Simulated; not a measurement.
# Bands of ZnInGaO₄ along high-symmetry lines by LDA, PBE and RPBE

ZnInGaO₄ in the trigonal space group R3m; a = 3.361 Å and c = 26.140 Å. The same cell and path were run with LDA, PBE and RPBE. Each set has its zero at its own valence-band top.

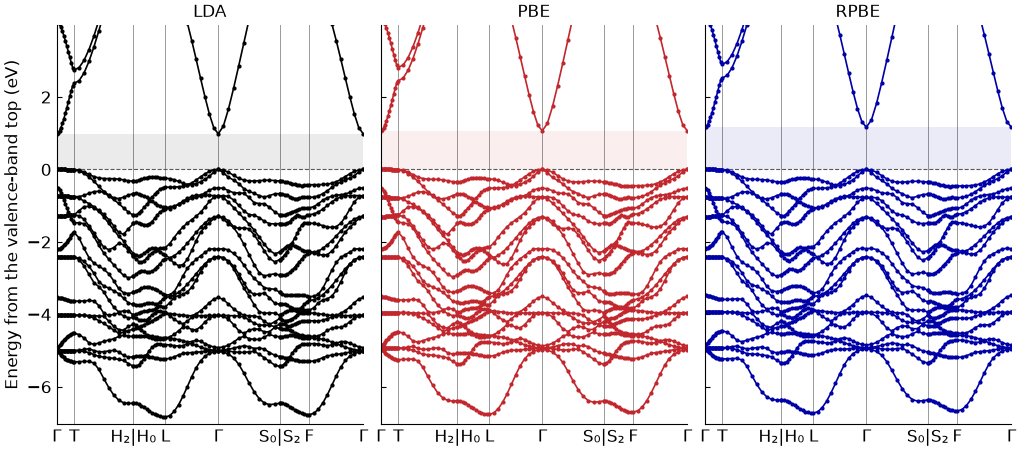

| functional | gap on the path (eV) | smallest vertical gap (eV) | valence top | conduction bottom |
| --- | --- | --- | --- | --- |
| LDA | 0.98 | 0.98 | Γ | Γ |
| PBE | 1.07 | 1.07 | Γ | Γ |
| RPBE | 1.17 | 1.17 | Γ | Γ |

RPBE gives the widest gap on this path, 1.17 eV, and LDA the narrowest, 0.98 eV: 0.19 eV apart. Both band edges stay at the same points. No spin–orbit coupling is included, which for In changes the bands noticeably. The run says nothing on whether this crystal structure is the stable one.

Values given without a source come from calculations.

What the underlying runs cost (SCF, bands and DOS, ZnInGaO4, 7 atoms, k-mesh 8×8×8, cutoff 420 eV, dense mesh 14×14×14), all on 2 threads of Arm Neoverse V2, shared host:

| level | wall time |
| --- | --- |
| PBE | 83 s |
| RPBE | 83 s |
| LDA | 82 s |
